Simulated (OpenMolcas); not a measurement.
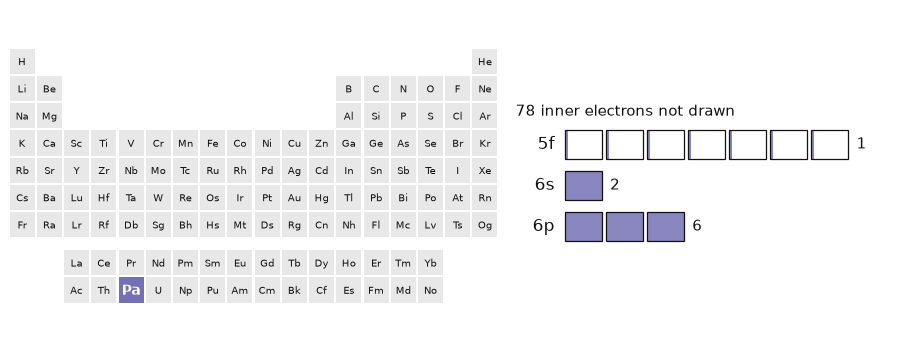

Figure 1. Left, the place of protactinium in the periodic table; right, the outer shells of the leading configuration of the lowest level: a box for each of the 2l + 1 orbitals, shaded by the share of the shell that is filled, with the electron count at the right.

# Multiconfigurational calculation for Pa⁴⁺

Pa⁴⁺, among 6 point charges of −0.5 e at 2.9 Å, tetragonal octahedron (D4h), axial distortion 0.92, whose field is part of the energies. Computed at this level: state-averaged CASSCF, active space 1 electron in the shell 5f, basis ANO-RCC-VTZP, DKH2 scalar Hamiltonian, spin-orbit coupling by RASSI with atomic mean-field integrals (OpenMolcas).

### Input
```
&GATEWAY
Coord
1

Pa 0.0 0.0 0.0
Basis=ANO-RCC-VTZP
Group=XYZ
NoMove
AngMom=0.0 0.0 0.0
AMFI
XField
3 Angstrom 0
2.900000 0.000000 0.000000 -0.500000
0.000000 2.900000 0.000000 -0.500000
0.000000 0.000000 2.668000 -0.500000
&SEWARD
&RASSCF
FileOrb=start.orb
Symmetry=2
Spin=2
nActEl=1 0 0
Inactive=21 22
Ras2=0 7
CIRoot=7 7 1
SDav=7
CIMx=300
Iter=120 100
PrWF=0.3
OrbListing=Nothing
MaxOrb=0
>>> COPY $Project.JobIph JOB001
&RASSI
NrOfJobIphs=1 7
1 2 3 4 5 6 7
IphNames
JOB001
EJob
SpinOrbit
DIPRint=1.0
SOCoupling=1000.0
Subsets=2
Property=9
'ANGMOM' 1 'ANGMOM' 2 'ANGMOM' 3 'MLTPL  1' 1 'MLTPL  1' 2 'MLTPL  1' 3
'AMFI' 1 'AMFI' 2 'AMFI' 3
SOProperty=3
'ANGMOM' 1 'ANGMOM' 2 'ANGMOM' 3
```

The file start.orb holds starting orbitals from an earlier step. A driver script formed the levels outside the program, from RASSI's spin-orbit matrix and the active-space energies, averaged over the components of each term or state.

Hardware: 1 thread of Arm Neoverse V1, 24 GiB of memory available, shared host.

Command:
```bash
OMP_NUM_THREADS=1 MOLCAS_MEM=2252 MOLCAS_PROJECT=a pymolcas a.inp > a.log  # once for each step of the input, in one work folder
```

### The program's output (extracts)
```
--- SEWARD ---
Basis set label: PA.ANO-RCC...9S8P6D4F2G1H.

      Electronic valence basis set:
      ------------------
      Associated Effective Charge  91.000000 au
      Associated Actual Charge     91.000000 au
      Nuclear Model: Point charge

      Shell  nPrim  nBasis  Cartesian Spherical Contaminant
         s      27       9        X
         p      24       8        X
         d      18       6                 X
         f      14       4                 X
         g       6       2                 X
         h       3       1                 X
                  Relativistic Douglas-Kroll-Hess integrals:
                    - DKH order of Hamiltonian: 2
                    - DKH order of Properties : 0
                  Atomic mean-field integrals
--- RASSCF ---
Wave function specifications:
      -----------------------------

      Number of closed shell electrons          86
      Number of electrons in active shells       1
      Max number of holes in RAS1 space          0
      Max nr of electrons in RAS3 space          0
      Number of inactive orbitals               43
      Number of active orbitals                  7
      Number of secondary orbitals              70
      Spin quantum number                      0.5
      State symmetry                             2
Orbital specifications:
      -----------------------

      Symmetry species                           1   2
                                                ag  au
      Frozen orbitals                            0   0
      Inactive orbitals                         21  22
      Active orbitals                            0   7
      RAS1 orbitals                              0   0
      RAS2 orbitals                              0   7
      RAS3 orbitals                              0   0
      Secondary orbitals                        36  34
      Deleted orbitals                           0   0
      Number of basis functions                 57  63
      Number of CSFs                             7
      Number of root(s) required                 7
      Iter CI   SX   CI       RASSCF       Energy    max ROT     max BLB   max BLB  Level Ln srch  Step   QN
          iter iter root      energy       change     param      element    value   shift minimum  type update
 Nr of preliminary CI iterations:   1
      Total energies have been shifted. Add               -27000.00 au
        1   1   10    0  -177.58766702    0.00E+00  -1.66E-01*  22  32 2  2.15E-01*  0.10   0.00    SX    NO
        2   1   10    0  -177.67252857   -8.49E-02*  4.09E-02   17  31 1  6.89E-02*  0.25   0.00    SX    NO
        3   1    9    0  -177.67923238   -6.70E-03*  1.21E-02   15  24 1 -1.86E-02*  0.21   0.00    SX    NO
        4   1    8    0  -177.68002322   -7.91E-04*  5.15E-03   17  31 1  8.40E-03*  0.23   0.00    SX    NO
        5   1    8    0  -177.68013425   -1.11E-04*  1.25E-03   20  34 1 -2.93E-03*  0.22   0.73    QN   YES
        6   1    5    0  -177.68015246   -1.82E-05*  6.50E-05   22  32 2  2.30E-04*  0.22   1.02    QN   YES
        7   1    5    0  -177.68015253   -6.88E-08*  2.15E-05   22  32 2  5.02E-05   0.22   1.32    QN   YES
        8   1    4    0  -177.68015254   -5.68E-09   5.35E-06   22  26 2  1.24E-05   0.22   1.05    QN   YES
      Convergence after  8 iterations
        9   1    4    0  -177.68015254   -1.71E-10   5.35E-06   22  26 2  4.57E-06   0.22   1.05    QN   YES
      Natural orbitals and occupation numbers for root  1
      sym 2:  -0.000000   1.000000  -0.000000   0.000000   0.000000  -0.000000   0.000000
      Natural orbitals and occupation numbers for root  2
      sym 2:  -0.000000   0.000000  -0.000000  -0.000000  -0.000000  -0.000000   1.000000
      Natural orbitals and occupation numbers for root  3
      sym 2:   0.000000   0.000000   0.000000  -0.000000   0.000000   1.000000  -0.000000
::    RASSCF root number  1 Total energy: -27177.68139118
::    RASSCF root number  2 Total energy: -27177.68078284
::    RASSCF root number  3 Total energy: -27177.68078284
::    RASSCF root number  4 Total energy: -27177.68057919
::    RASSCF root number  5 Total energy: -27177.67945128
::    RASSCF root number  6 Total energy: -27177.67945128
::    RASSCF root number  7 Total energy: -27177.67862916
--- RASSI ---
SPIN-FREE ENERGIES:
  (Shifted by EMIN (a.u.) =     -27177.6813911809)

 SF State       Relative EMIN(au)   Rel lowest level(eV)    D:o, cm**(-1)      L_eff

     1             0.0000000000        0.0000000000              0.0000         3.0
     2             0.0006083413        0.0165538092            133.5155         3.0
     3             0.0006083413        0.0165538092            133.5155         3.0
     4             0.0008119915        0.0220954132            178.2115         3.0
     5             0.0019398969        0.0527872834            425.7582         3.0
     6             0.0019398969        0.0527872834            425.7582         3.0
     7             0.0027620243        0.0751585102            606.1943         3.0
     Dipole printing threshold changed to   1.00000000E+00
Eigenvalues of complex Hamiltonian:
   -----------------------------------
  (Shifted by EMIN (a.u.) =     -27177.6813911809)

 SO State       Relative EMIN(au)   Rel lowest level(eV)    D:o, cm**(-1)     J-value

     1            -0.0161717146        0.0000000000              0.0000         1.6
     2            -0.0161717146        0.0000000000              0.0000         1.6
     3            -0.0155247611        0.0176045025            141.9899         1.7
     4            -0.0155247611        0.0176045025            141.9899         1.7
     5            -0.0144389250        0.0471516072            380.3034         2.5
     6            -0.0144389250        0.0471516072            380.3034         2.5
     7             0.0127884188        0.7880453770           6356.0146         2.7
     8             0.0127884188        0.7880453770           6356.0146         2.7
     9             0.0131632442        0.7982448965           6438.2793         1.5
    10             0.0131632442        0.7982448965           6438.2793         1.5
    11             0.0139752528        0.8203407764           6616.4946         3.2
    12             0.0139752528        0.8203407764           6616.4946         3.2
    13             0.0148789770        0.8449323635           6814.8391         3.4
    14             0.0148789770        0.8449323635           6814.8391         3.4
Weights of the five most important spin-orbit-free states for each spin-orbit state.

 SO State  Total energy (au)           Spin-free states, spin, and weights
 -------------------------------------------------------------------------------------------------------
    1        -0.016172       1 0.5  0.3631    2 0.5  0.2962    3 0.5  0.2962    4 0.5  0.0356    5 0.5  0.0044
    2        -0.016172       1 0.5  0.3631    2 0.5  0.2962    3 0.5  0.2962    4 0.5  0.0356    5 0.5  0.0044
    3        -0.015525       4 0.5  0.3990    5 0.5  0.1599    6 0.5  0.1599    2 0.5  0.0999    3 0.5  0.0999
    4        -0.015525       4 0.5  0.3990    5 0.5  0.1599    6 0.5  0.1599    2 0.5  0.0999    3 0.5  0.0999
    5        -0.014439       7 0.5  0.4123    6 0.5  0.2585    5 0.5  0.2585    3 0.5  0.0354    2 0.5  0.0354
    6        -0.014439       7 0.5  0.4123    6 0.5  0.2585    5 0.5  0.2585    3 0.5  0.0354    2 0.5  0.0354
    7         0.012788       1 0.5  0.5312    4 0.5  0.2700    2 0.5  0.0916    3 0.5  0.0916    6 0.5  0.0079
    8         0.012788       1 0.5  0.5312    4 0.5  0.2700    2 0.5  0.0916    3 0.5  0.0916    6 0.5  0.0079
    9         0.013163       3 0.5  0.4629    2 0.5  0.4629    6 0.5  0.0285    5 0.5  0.0285    7 0.5  0.0172
   10         0.013163       3 0.5  0.4629    2 0.5  0.4629    6 0.5  0.0285    5 0.5  0.0285    7 0.5  0.0172
   11         0.013975       5 0.5  0.3278    6 0.5  0.3278    4 0.5  0.2954    1 0.5  0.0244    2 0.5  0.0123
   12         0.013975       5 0.5  0.3278    6 0.5  0.3278    4 0.5  0.2954    1 0.5  0.0244    2 0.5  0.0123
```

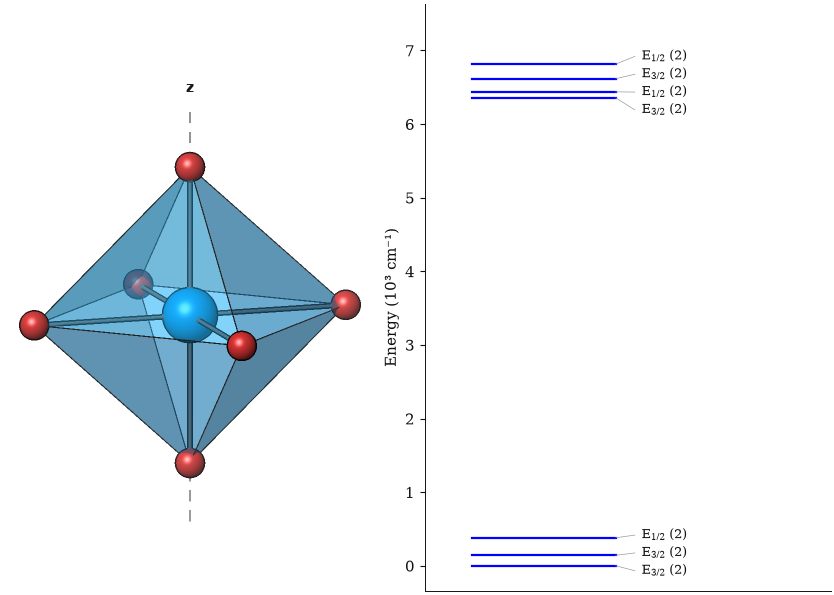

Figure 2. Pa⁴⁺ (5f) among 6 point charges of −0.5 e at 2.9 Å, arranged as: tetragonal octahedron (D4h), axial distortion 0.92, with its levels. Labels give the representation in O, Td, D4 or D3 as the site allows (double group for half-integer spin) where it could be assigned and, in brackets, the degeneracy; spin-free states, where drawn, share the zero of the spin-orbit levels. The ground level is E₃/₂, a Kramers doublet, 100 % from states of spin multiplicity 2, effective J = 2.50, with |mJ| = 5/2 the largest share (57 %). Its principal g values are 1.34, 1.89 and 1.89. The next level lies at 142 cm⁻¹ (E₃/₂). The lowest J multiplet spreads over 380 cm⁻¹.

### Key numbers

| quantity | value |
| --- | --- |
| outcome | converged |
| energy of the lowest spin-free term | −27177.68139 hartree |
| energy of the lowest spin-orbit level | −27177.69756 hartree |
| largest spread among components of a term | 0.0 cm⁻¹ |
| wall time | 4 s |

### Remarks

Caveats: point charges have no covalency.
